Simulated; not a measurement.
# MoWSe4: a trial structure relaxed, part 2 of 3

Aim: relax a trial structure of MoWSe4 and see where it ends.

DFT PBE, scalar-relativistic, plane waves, PAW. The steps go on from the part before.

## (3) Rough relaxation on the coarse mesh

Input file input.yaml:

```yaml
crystal:
  lattice:
    - [2.52851743, 0.0, 0.0]
    - [-1.26425871, 2.18976033, 0.0]
    - [0.0, 0.0, 26.79210916]
  atoms:
    - { symbol: Mo, position: [0.0, 0.0, 0.0], spin: 1.0 }
    - { symbol: W, position: [0.0, 0.0, 0.5] }
    - { symbol: Se, position: [0.33333333, 0.66666667, 0.04700616] }
    - { symbol: Se, position: [0.33333333, 0.66666667, 0.54700616] }
    - { symbol: Se, position: [0.33333333, 0.66666667, 0.45299384] }
    - { symbol: Se, position: [0.33333333, 0.66666667, 0.95299384] }
basis:
  ecutwfc: 420
kpoints:
  mp_grid: { grid: [6, 6, 1] }
hamiltonian:
  xc: pbe
scf:
  occupations: { method: gaussian, width: 0.1 }
  lower_state_search: "off"
output:
  forces: true
  stress: true
  eigenvalues: true
  populations: true
magnetization:
  spin_polarized: true
relax:
  adjacent_minimum: "off"
  f_tol: 0.04
  max_steps: 70
  cell: { stress_tol: 0.4 }
```

Launch:

```
> dft run input.yaml --threads 1 --pin off --max-ram 2560MiB --backend cpu --events-out ev --progress --plain --runs-dir out
```

The log of the run:

```text
Warning: RAYON_NUM_THREADS=1 ignored (pool sized by the plan → 1); use --threads N
Engine: dft, x86_64-unknown-linux-gnu
Pseudopotentials: kind: paw
Pseudopotential: Mo, paw, valence charge 14, recommended cutoff 420 eV (normal), Mo.paw
Pseudopotential: W, paw, valence charge 14, recommended cutoff 420 eV (normal), W.paw
Pseudopotential: Se, paw, valence charge 16, recommended cutoff 420 eV (normal), Se.paw
Functional definition: PBE
  parameter kappa = 0.804
  parameter beta = 0.06672455060314922
  exchange = pbe_x(kappa = kappa, mu = beta*pi^2/3)
  correlation = pbe_c(beta = beta)
Crystal: 6 atoms, lattice volume = 148.344 Å³
Basis set: ecut = 420 eV, 2927 PW (Γ), exchange–correlation on 36×36×360 points (8 copies of the dense FFT grid, shifted against one another)
Bands: 56, of which v1, the nominal top of the filled ones, is band 46 counted from 1 (45 counted from 0)
Symmetry: 12 space group operations
Space group: P-6m2 (ITA 187), of the structure as read, at distance tolerance 5.3e-5 Å
Magnetic group: BNS 187.209 (UNI 1439), of the structure as read, at distance tolerance 5.3e-5 Å
k-points: 7 of 36 (time reversal used)
Non-local potential: Mo, projectors of the file, l = 0: 3, l = 1: 2, l = 2: 2, l = 3: 1
Non-local potential: W, projectors of the file, l = 0: 3, l = 1: 2, l = 2: 2, l = 3: 1
Non-local potential: Se, projectors of the file, l = 0: 2, l = 1: 2, l = 2: 3, l = 3: 1
PAW form: soft (Blöchl's): semilocal exchange-correlation on the pseudo side does not see the compensation charge
PAW one-centre angular grid: Mo, 590 points (default); XC on 64 Gauss nodes
PAW one-centre angular grid: W, 590 points (default); XC on 64 Gauss nodes
PAW one-centre angular grid: Se, 590 points (default); XC on 64 Gauss nodes
Starting moments: Σ|m| = 1 μB on 1 of 6 sites
Initial wavefunctions: pseudopotential atomic-orbital guess
Functional: x = pbe(κ = 0.804, μ = 0.2195149727645171), c = pbe(β = 0.06672455060314922)
SCF iter   1: F=—  HF=-37160.882676 eV  |F-HF|=—  |Δ(HF+E_count)|=         —  Δρ=3.80e-2 (↑2.92e-2 ↓3.80e-2)  dr2=2.24e1  dr2_m=3.61e-1  M=0.140 μB ∫|m|=0.152 μB  β_m=0.30  ethr=3.10e-3  ⟨swp⟩=17.9  Hψ=5774  notcnv=0  defer=3
preconditioner: auto → LDOS  [metal: Δε(μ)=0.088 eV  Ē_g=14.900 eV  σ=0.100 eV  W_gap=0.46  n_scr=20 (ndim 8)  ℏωp=18.3 eV  f_vac=0.557  D(μ)=1.57/eV (n_scr^D=10)]
spin=Collinear: LDOS preconditioning applied to the charge; magnetization (m = ρ↑ − ρ↓) channel mixes plain (no charge-response kernel on spin).
SCF iter   2: F=—  HF=-37171.655373 eV  |F-HF|=—  |Δ(HF+E_count)|=    1.08e1  Δρ=6.80e-2 (↑5.79e-2 ↓6.80e-2)  dr2=1.77e3  dr2_m=9.91e-2  M=0.511 μB ∫|m|=0.512 μB  β_m=0.30  ethr=3.10e-3  ⟨swp⟩=6.0  Hψ=1948  notcnv=0  defer=48
SCF iter   3: F=—  HF=-37158.440701 eV  |F-HF|=—  |Δ(HF+E_count)|=    1.32e1  Δρ=2.57e-2 (↑1.67e-2 ↓2.57e-2)  dr2=9.12e0  dr2_m=1.16e-1  M=0.046 μB ∫|m|=0.107 μB  β_m=0.30  ethr=3.10e-3  ⟨swp⟩=5.4  Hψ=1718  notcnv=0  defer=64
SCF iter   4: F=—  HF=-37157.178813 eV  |F-HF|=—  |Δ(HF+E_count)|=    1.26e0  Δρ=1.33e-2 (↑9.14e-3 ↓1.33e-2)  dr2=1.27e1  dr2_m=5.14e-2  M=0.171 μB ∫|m|=0.174 μB  β_m=0.30  ethr=3.10e-3  ⟨swp⟩=5.9  Hψ=2088  notcnv=0  defer=62
SCF iter   5: F=—  HF=-37157.051692 eV  |F-HF|=—  |Δ(HF+E_count)|=   1.27e-1  Δρ=8.76e-3 (↑6.24e-3 ↓8.76e-3)  dr2=2.37e0  dr2_m=3.05e-2  M=0.101 μB ∫|m|=0.104 μB  β_m=0.30  ethr=3.10e-3  ⟨swp⟩=3.2  Hψ=1035  notcnv=0  defer=52
SCF iter   6: F=—  HF=-37157.010806 eV  |F-HF|=—  |Δ(HF+E_count)|=   4.09e-2  Δρ=5.94e-3 (↑5.94e-3 ↓4.14e-3)  dr2=6.56e-2  dr2_m=2.42e-2  M=0.001 μB ∫|m|=0.034 μB  β_m=0.30  ethr=2.58e-3  ⟨swp⟩=2.6  Hψ=1092  notcnv=0  defer=52
SCF iter   7: F=—  HF=-37157.028268 eV  |F-HF|=—  |Δ(HF+E_count)|=   1.75e-2  Δρ=4.57e-3 (↑2.02e-3 ↓4.57e-3)  dr2=1.06e-1  dr2_m=1.19e-2  M=0.004 μB ∫|m|=0.028 μB  β_m=0.30  ethr=7.13e-5  ⟨swp⟩=5.2  Hψ=2307  notcnv=0  defer=48
Mixer restart at iter 7: flushing history
spin-set hold released at iteration 7 (site moments contracting): the magnetisation degrees of freedom join the quasi-Newton model from the next iteration; the mixer history was flushed
SCF iter   8: F=—  HF=-37157.016265 eV  |F-HF|=—  |Δ(HF+E_count)|=   1.20e-2  Δρ=2.72e-3 (↑1.80e-3 ↓2.72e-3)  dr2=1.47e-2  dr2_m=6.50e-3  M=0.001 μB ∫|m|=0.020 μB  β_m=0.39  ethr=7.13e-5  ⟨swp⟩=2.7  Hψ=1049  notcnv=0  defer=48
SCF iter   9: F=—  HF=-37157.017427 eV  |F-HF|=—  |Δ(HF+E_count)|=   1.16e-3  Δρ=1.23e-3 (↑1.10e-3 ↓1.23e-3)  dr2=6.64e-3  dr2_m=1.72e-3  M=0.000 μB ∫|m|=0.011 μB  β_m=0.44  ethr=1.60e-5  ⟨swp⟩=3.4  Hψ=1210  notcnv=0  defer=48
SCF iter  10: F=—  HF=-37157.017891 eV  |F-HF|=—  |Δ(HF+E_count)|=   4.64e-4  Δρ=5.19e-4 (↑3.57e-4 ↓5.19e-4)  dr2=4.03e-3  dr2_m=2.29e-4  M=0.000 μB ∫|m|=0.005 μB  β_m=0.48  ethr=7.22e-6  ⟨swp⟩=3.3  Hψ=1128  notcnv=0  defer=45
SCF iter  11: F=—  HF=-37157.017577 eV  |F-HF|=—  |Δ(HF+E_count)|=   3.14e-4  Δρ=1.19e-4 (↑1.19e-4 ↓1.14e-4)  dr2=3.58e-3  dr2_m=3.07e-6  M=0.000 μB ∫|m|=0.001 μB  β_m=0.60  ethr=4.38e-6  ⟨swp⟩=2.6  Hψ=1090  notcnv=0  defer=42
SCF iter  12: F=—  HF=-37157.016703 eV  |F-HF|=—  |Δ(HF+E_count)|=   8.74e-4  Δρ=1.94e-4 (↑1.94e-4 ↓9.51e-5)  dr2=2.67e-3  dr2_m=1.05e-5  M=-0.000 μB ∫|m|=0.001 μB  β_m=0.60  ethr=3.89e-6  ⟨swp⟩=1.7  Hψ=857  notcnv=0  defer=42
SCF iter  13: F=—  HF=-37157.015276 eV  |F-HF|=—  |Δ(HF+E_count)|=   1.43e-3  Δρ=1.75e-4 (↑1.75e-4 ↓9.29e-5)  dr2=5.08e-4  dr2_m=1.86e-5  M=0.000 μB ∫|m|=0.002 μB  β_m=0.66  ethr=2.91e-6  ⟨swp⟩=3.0  Hψ=999  notcnv=0  defer=41
SCF iter  14: F=—  HF=-37157.014967 eV  |F-HF|=—  |Δ(HF+E_count)|=   3.09e-4  Δρ=6.79e-5 (↑5.11e-5 ↓6.79e-5)  dr2=4.48e-6  dr2_m=4.21e-6  M=0.000 μB ∫|m|=0.001 μB  β_m=0.70  ethr=5.52e-7  ⟨swp⟩=2.7  Hψ=1134  notcnv=0  defer=45
SCF iter  15: F=—  HF=-37157.014979 eV  |F-HF|=—  |Δ(HF+E_count)|=   1.28e-5  Δρ=1.79e-5 (↑1.79e-5 ↓1.49e-5)  dr2=2.08e-6  dr2_m=2.96e-7  M=0.000 μB ∫|m|=0.000 μB  β_m=0.72  ethr=4.87e-9  ⟨swp⟩=4.3  Hψ=1839  notcnv=0  defer=45
iter 16 did not close the SCF: its close was put off for a magnetic moment that had not settled (scf_convergence_deferred on its scf_iter line)
SCF iter  16: F=-37157.014979 eV  HF=-37157.014979 eV  |F-HF|=1.83e-8  |Δ(HF+E_count)|=   4.82e-7  Δρ=4.42e-6 (↑3.27e-6 ↓4.42e-6)  dr2=4.49e-8  dr2_m=1.27e-8  M=0.000 μB ∫|m|=0.000 μB  β_m=0.68  ethr=1.09e-10  ⟨swp⟩=20.6  Hψ=6503  notcnv=0
iter 17 did not close the SCF: its close was put off for a magnetic moment that had not settled (scf_convergence_deferred on its scf_iter line)
SCF iter  17: F=-37157.014979 eV  HF=-37157.014979 eV  |F-HF|=1.88e-9  |Δ(HF+E_count)|=   3.43e-9  Δρ=1.22e-6 (↑1.22e-6 ↓1.03e-6)  dr2=3.12e-9  dr2_m=1.28e-9  M=0.000 μB ∫|m|=0.000 μB  β_m=0.74  ethr=4.88e-11  ⟨swp⟩=6.9  Hψ=3904  notcnv=0
iter 18 did not close the SCF: its close was put off for a magnetic moment that had not settled (scf_convergence_deferred on its scf_iter line)
SCF iter  18: F=-37157.014979 eV  HF=-37157.014979 eV  |F-HF|=4.54e-9  |Δ(HF+E_count)|=   5.73e-9  Δρ=5.47e-7 (↑4.90e-7 ↓5.47e-7)  dr2=4.66e-9  dr2_m=9.61e-11  M=0.000 μB ∫|m|=0.000 μB  β_m=0.61  ethr=3.39e-12  ⟨swp⟩=5.0  Hψ=3280  notcnv=0
SCF iter  19: F=-37157.014979 eV  HF=-37157.014979 eV  |F-HF|=5.53e-10  |Δ(HF+E_count)|=  8.73e-10  Δρ=2.19e-7 (↑1.98e-7 ↓2.19e-7)  dr2=5.11e-10  dr2_m=1.76e-11  M=0.000 μB ∫|m|=0.000 μB  ethr=3.39e-12  ⟨swp⟩=4.6  Hψ=2777  notcnv=0
WARN: the starting moments were not kept: the SCF closed with an absolute magnetisation of 3.4e-6 μB, where they sum to 1 μB in size (1 site). That is at most 0.1 of that sum. Measured as dr2_m measures the in/out step, that magnetisation stands 1.2e-12 eV from none, at or under the dr2_threshold of 1.0e-7 eV: it is no larger than a step whose dr2_m would equal this threshold. The system may hold no moment; this SCF shows only that its start led to no more than that. To try another start: raise the starting moments (crystal.atoms[].spin, magnetization.per_species, magnetization.initial_magnetization, or on a non-collinear deck that types none of these the spinor_matrix: blocks that start its atoms; where the total moment is fixed, keep their sum and leave initial_magnetization as it is; typed ones take the place of any that the run laid by itself, positive ones on a crystal's lanthanoids without a Hubbard term where scf.initial_density.shell_occupations: [] is typed) or, if the notice of its spin-set hold's release reads "site moments contracting" or "site moments show no strong build", lengthen the hold (scf.mixing.spin_hold: { on: { confirm: 4 } }). Each may lead to a state that holds a moment. A second SCF, from the converged charge density, with the starting moments and any scf.initial_density.shell_occupations laid on it anew, would have followed, and was not run: the deck does not ask for one (magnetization.retry_lost_moments is false, the default). To let it run, set magnetization.retry_lost_moments: true and run the deck again, where that key's refused combinations let it; where memory then withholds it, that run's warning says so.
SCF 1 converged in 19 iterations: F = -37157.014979 eV  dr2 = 5.11e-10
relax step   1: F+E_penalty+E_count = -37157.01497885 eV  Δ(F+E_penalty+E_count) = +0.000e0 eV  max|allowed force component| = 4.320e1 eV/Å  Δτ_max = 0.0000 Å  P = +217.382 GPa  Ω = 148.344 Å³  (19 SCF iters, dr2 threshold 1.00e-7 eV, accepted)
[... from here on, the SCF cycles and remarks between the steps are left out, and one step in 2 is shown ...]
relax step   2: F+E_penalty+E_count = -37194.90520852 eV  Δ(F+E_penalty+E_count) = -3.789e1 eV  max|allowed force component| = 1.758e1 eV/Å  Δτ_max = 0.1983 Å  P = +105.201 GPa  Ω = 165.257 Å³  energy of the carried Pulay correction = -1.140e-2 eV  (11 SCF iters, dr2 threshold 6.00e-7 eV, accepted)
relax step   4: F+E_penalty+E_count = -37215.91488175 eV  Δ(F+E_penalty+E_count) = -6.082e0 eV  max|allowed force component| = 2.842e0 eV/Å  Δτ_max = 0.0551 Å  P = +25.033 GPa  Ω = 208.926 Å³  energy of the carried Pulay correction = -3.589e-2 eV  (10 SCF iters, dr2 threshold 6.00e-7 eV, accepted)
relax step   6: F+E_penalty+E_count = -37219.84515314 eV  Δ(F+E_penalty+E_count) = -1.157e0 eV  max|allowed force component| = 2.371e-1 eV/Å  Δτ_max = 0.0030 Å  P = +3.436 GPa  Ω = 245.787 Å³  energy of the carried Pulay correction = -5.244e-2 eV  (10 SCF iters, dr2 threshold 6.00e-7 eV, accepted)
relax step   8: F+E_penalty+E_count = -37220.14788591 eV  Δ(F+E_penalty+E_count) = -6.252e-2 eV  max|allowed force component| = 1.201e-1 eV/Å  Δτ_max = 0.0808 Å  P = +0.349 GPa  Ω = 237.016 Å³  energy of the carried Pulay correction = -4.878e-2 eV  (9 SCF iters, dr2 threshold 6.00e-7 eV, accepted)
relax step  10: F+E_penalty+E_count = -37220.23190764 eV  Δ(F+E_penalty+E_count) = -3.807e-2 eV  max|allowed force component| = 1.010e-1 eV/Å  Δτ_max = 0.0979 Å  P = +0.139 GPa  Ω = 215.304 Å³  energy of the carried Pulay correction = -3.899e-2 eV  (11 SCF iters, dr2 threshold 6.00e-7 eV, accepted)
relax step  12: F+E_penalty+E_count = -37220.28105283 eV  Δ(F+E_penalty+E_count) = -1.865e-2 eV  max|allowed force component| = 2.370e-1 eV/Å  Δτ_max = 0.1099 Å  P = +0.656 GPa  Ω = 192.201 Å³  energy of the carried Pulay correction = -2.724e-2 eV  (10 SCF iters, dr2 threshold 2.03e-7 eV, accepted)
relax step  14: F+E_penalty+E_count = -37220.29761159 eV  Δ(F+E_penalty+E_count) = -1.656e-2 eV  max|allowed force component| = 5.444e-2 eV/Å  Δτ_max = 0.0873 Å  P = -0.186 GPa  Ω = 186.438 Å³  energy of the carried Pulay correction = -2.406e-2 eV  (10 SCF iters, accepted)
relax step  16: F+E_penalty+E_count = -37220.32086051 eV  Δ(F+E_penalty+E_count) = -1.257e-2 eV  max|allowed force component| = 1.381e-1 eV/Å  Δτ_max = 0.1066 Å  P = +0.542 GPa  Ω = 171.754 Å³  energy of the carried Pulay correction = -1.546e-2 eV  (11 SCF iters, accepted)
relax step  18: F+E_penalty+E_count = -37220.32867554 eV  Δ(F+E_penalty+E_count) = -2.932e-3 eV  max|allowed force component| = 9.957e-2 eV/Å  Δτ_max = 0.0385 Å  P = -0.010 GPa  Ω = 167.608 Å³  energy of the carried Pulay correction = -1.289e-2 eV  (8 SCF iters, dr2 threshold 6.00e-7 eV, accepted)
relax step  20: F+E_penalty+E_count = -37220.34457811 eV  Δ(F+E_penalty+E_count) = -1.022e-2 eV  max|allowed force component| = 8.594e-2 eV/Å  Δτ_max = 0.1096 Å  P = +0.467 GPa  Ω = 157.311 Å³  energy of the carried Pulay correction = -6.201e-3 eV  (9 SCF iters, dr2 threshold 4.14e-7 eV, accepted)
relax step  22: F+E_penalty+E_count = -37220.35389082 eV  Δ(F+E_penalty+E_count) = -7.297e-3 eV  max|allowed force component| = 2.290e-1 eV/Å  Δτ_max = 0.1964 Å  P = +0.943 GPa  Ω = 144.955 Å³  energy of the carried Pulay correction = +2.442e-3 eV  (11 SCF iters, dr2 threshold 1.73e-7 eV, rejected (line search))
relax step  24: F+E_penalty+E_count = -37220.35875949 eV  Δ(F+E_penalty+E_count) = -5.061e-3 eV  max|allowed force component| = 5.092e-2 eV/Å  Δτ_max = 0.0975 Å  P = +0.158 GPa  Ω = 145.971 Å³  energy of the carried Pulay correction = +1.704e-3 eV  (11 SCF iters, accepted)
relax step  26: F+E_penalty+E_count = -37220.75249296 eV  Δ(F+E_penalty+E_count) = -3.947e-1 eV  max|allowed force component| = 1.327e-2 eV/Å  Δτ_max = 0.0000 Å  P = +3.535 GPa  Ω = 147.366 Å³  stress off target by 5.32e0 GPa  SCF on the basis re-selected at this cell (its energy is not comparable with the rows above)  (8 SCF iters)
relax step  28: F+E_penalty+E_count = -37220.88758394 eV  Δ(F+E_penalty+E_count) = -2.437e-3 eV  max|allowed force component| = 2.069e-2 eV/Å  Δτ_max = 0.0605 Å  P = -0.080 GPa  Ω = 160.616 Å³  energy of the carried Pulay correction = -1.688e-3 eV  (9 SCF iters, dr2 threshold 5.80e-7 eV, accepted)
relax step  29: F+E_penalty+E_count = -37220.88918979 eV  Δ(F+E_penalty+E_count) = -1.606e-3 eV  max|allowed force component| = 2.103e-2 eV/Å  Δτ_max = 0.0000 Å  P = -0.085 GPa  Ω = 160.616 Å³  stress off target by 1.42e-1 GPa  SCF on the basis re-selected at this cell (its energy is not comparable with the rows above)  (9 SCF iters)
[... 1 line left out ...]
SCF converged after 9 iterations
Magnetization: 0.0000 μB (46.0000 up, 46.0000 down)
Absolute magnetization: 0.0000 μB (∫|ρ↑−ρ↓|, with the PAW one-centre terms)
Spin contamination: 0.0000 ħ² per cell (⟨S²⟩ above its minimum at these occupations)
Per-site moments (μB) at R_I (Å): [(4.723286172782283e-8, 1.0487388327194977), (4.55056517585084e-10, 1.0513927929601319), (-1.8829512188173945e-8, 1.0487388327194993), (5.264302695162407e-10, 1.0513927929601319), (5.264305833937758e-10, 1.0513927929601328), (-1.8829511824725594e-8, 1.0487388327194977)]
Free energy (F): -37220.889190 eV
Harris-Foulkes:  -37220.889190 eV  (|F-HF|=6.55e-10)
Internal energy: -37220.889190 eV  (E = F + TS)
E sigma→0 (E₀):  -37220.889190 eV
Fermi energy:    8.788726 eV
--- Per-component energies (eV) ---
  E_band       = -2046.786013
  E_kinetic    = 1365.529242
  E_local      = -18690.034943  (includes V_loc(G=0)·N_el)
  E_nonlocal   = -2237.819803
  E_hartree    = 8885.704333
  E_xc         = -867.742210
  E_vxc        = -861.192855  (∫ρ·V_xc dr)
  E_paw        = -19409.779353  (= ΣΔE_a)
  E_vpaw       = 605.321298  (= ΣTr[D̂ρ^β])
  E_aug_tail   = -0.002359  (compensation charges beyond the density's cutoff)
  E_ewald      = -6266.744097
  E_smearing   = -0.000000  (= −TS)
  E_closure    = 0.000000  (closes the sum)
  Σ components = -37220.889190   (vs F -37220.889190, Δ=0.00e0)
--- Forces (eV/Å), atoms counted from 1 ---
  atom   1  Mo     0.00000000     0.00000000     0.00000000
  atom   2  W      0.00000000     0.00000000     0.00000000
  atom   3  Se    -0.00000000    -0.00000000    -0.01478345
  atom   4  Se    -0.00000000    -0.00000000    -0.02103293
  atom   5  Se    -0.00000000    -0.00000000     0.02103293
  atom   6  Se    -0.00000000    -0.00000000     0.01478345
  max |Σ_I F_I| component: 9.25e-18 eV/Å
--- Stress (GPa, compression-positive) ---
       -0.055972       0.000000      -0.000000
        0.000000      -0.055972      -0.000000
       -0.000000      -0.000000      -0.142317
  P = ⅓ Tr σ = -0.0848 GPa (-0.848 kbar)
--- Band table (eV; the first three rows and the last of 14) ---
[... 4 lines left out ...]
--- Relaxed structure (27 steps of the walk, 25 accepted, 2 SCFs on fresh bases) ---
  F+E_penalty+E_count = -37220.88918979 eV   max|allowed force component| = 2.103e-2 eV/Å   (the final SCF, on the basis selected at the relaxed cell)
  cell:  # Å, volume = 160.6160 Å³
    - [3.320220172871077, -3.790620524754861e-9, 3.148901897293528e-27]
    - [-1.6601100831527646, 2.875395017759223, -2.3886338988689596e-18]
    - [-2.2354146526836156e-31, -2.922536282523337e-17, 16.82381417779363]
  atoms:
    - { symbol: Mo, position: [3.700743442989875e-17, 3.2895496857430804e-17, -2.1582517270504251e-19] }
    - { symbol: W, position: [3.700743442989875e-17, 3.289549685743084e-17, 0.5] }
    - { symbol: Se, position: [0.33333333333333337, 0.6666666666666667, 0.09926872913076201] }
    - { symbol: Se, position: [0.33333333333333337, 0.6666666666666667, 0.5998499378483609] }
    - { symbol: Se, position: [0.33333333333333337, 0.6666666666666667, 0.4001500621516389] }
    - { symbol: Se, position: [0.33333333333333337, 0.6666666666666667, 0.9007312708692383] }
--- Löwdin populations: 6 sites ---
  site symbol       q [e]    m [muB]
     0     Mo     13.7416     0.0000
     1      W     13.5950    -0.0000
     2     Se     16.0441    -0.0000
     3     Se     16.0985     0.0000
     4     Se     16.0985     0.0000
     5     Se     16.0441    -0.0000
  spilling = 0.004112 (of n_electrons = 92.000000)
```

Run time: 8.8 min. Hardware: 1 thread of Intel Xeon at 2.70GHz, shared host; peak memory 0.52 GiB.

The steps of the relaxation:

```csv
step,energy from step 1 (eV/cell),largest force component (eV/Å),pressure (GPa),volume (Å³)
1,0.0000,43.1983,217.38,148.34
2,-37.8902,17.5827,105.20,165.26
3,-52.8183,7.1319,50.20,188.97
4,-58.8999,2.8425,25.03,208.93
5,-61.6727,0.9226,11.35,228.45
6,-62.8302,0.2371,3.44,245.79
7,-63.0704,0.1339,0.18,248.22
8,-63.1329,0.1201,0.35,237.02
9,-63.1789,0.1317,0.51,225.71
10,-63.2169,0.1010,0.14,215.30
11,-63.2474,0.0570,0.17,203.41
12,-63.2661,0.2370,0.66,192.20
13,-62.9771,1.5196,-5.80,189.28
14,-63.2826,0.0544,-0.19,186.44
15,-63.2933,0.0152,-0.13,180.72
16,-63.3059,0.1381,0.54,171.75
17,-63.3108,0.2864,0.56,164.20
18,-63.3137,0.0996,-0.01,167.61
19,-63.3194,0.0780,0.38,164.15
20,-63.3296,0.0859,0.47,157.31
21,-63.3316,0.0526,0.31,156.38
22,-63.3389,0.2290,0.94,144.95
23,-63.3387,0.0269,-0.19,151.52
24,-63.3438,0.0509,0.16,145.97
25,-63.3429,0.0126,0.12,147.37
26,-63.7375,0.0133,3.54,147.37
27,-63.8702,0.0963,-0.07,164.19
28,-63.8726,0.0207,-0.08,160.62
29,-63.8742,0.0210,-0.08,160.62
```

Step 1 is the start. Steps 26, 29 each repeat the geometry before them on a plane-wave basis chosen anew, so the energy can jump there without any move. Steps 13, 22 were tried and not accepted. The walk judges its steps with a correction for the finite basis (Pulay term) that this column leaves out, so accepted steps can climb here and lower ones be refused.

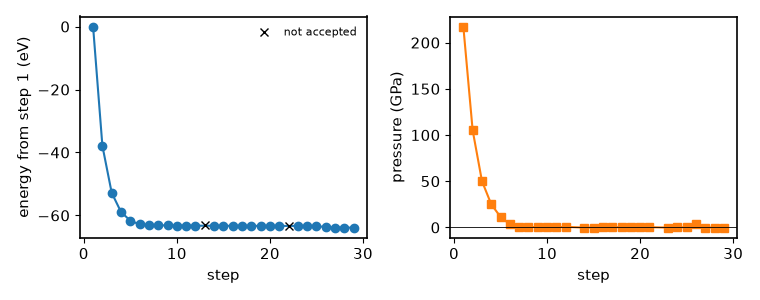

Energy and pressure along the relaxation.

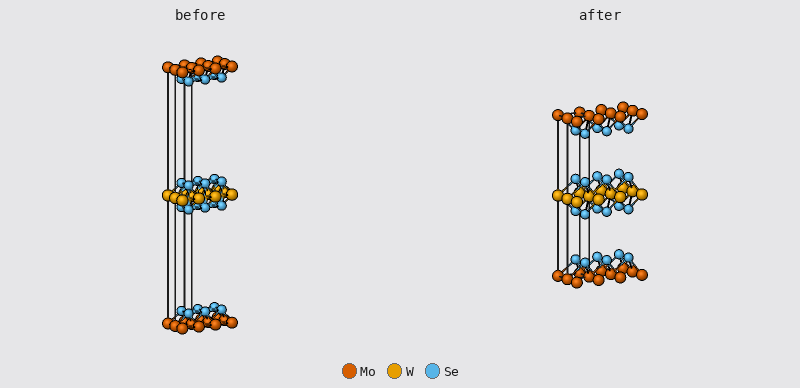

The structure before (left) and after (right) the relaxation, drawn at the same scale.

|  | before | after | change |
| --- | --- | --- | --- |
| a (Å) | 2.529 | 3.320 | +31.3 % |
| b (Å) | 2.529 | 3.320 | +31.3 % |
| c (Å) | 26.792 | 16.824 | -37.2 % |
| volume (Å³/atom) | 24.72 | 26.77 | +8.3 % |
| shortest distance (Å) | 1.928 | 2.542 | +31.9 % |
| space group (0.01 Å) | P-6m2 | P-6m2 | same |

The end holds layers, chains or molecules that no bond joins, and this functional has no dispersion term, so the space between them comes out too large.

Forces and stress were held to the start's 12 operations: a distortion of lower symmetry was not tested.

By site:

```csv
atom,Löwdin electrons
Mo1,13.74
W2,13.59
Se3,16.04
Se4,16.10
Se5,16.10
Se6,16.04
```

The Löwdin counts miss 0.38 of the 92 electrons, which the atomic orbitals do not span, so they are no charges.

[end of part 2 of 3]
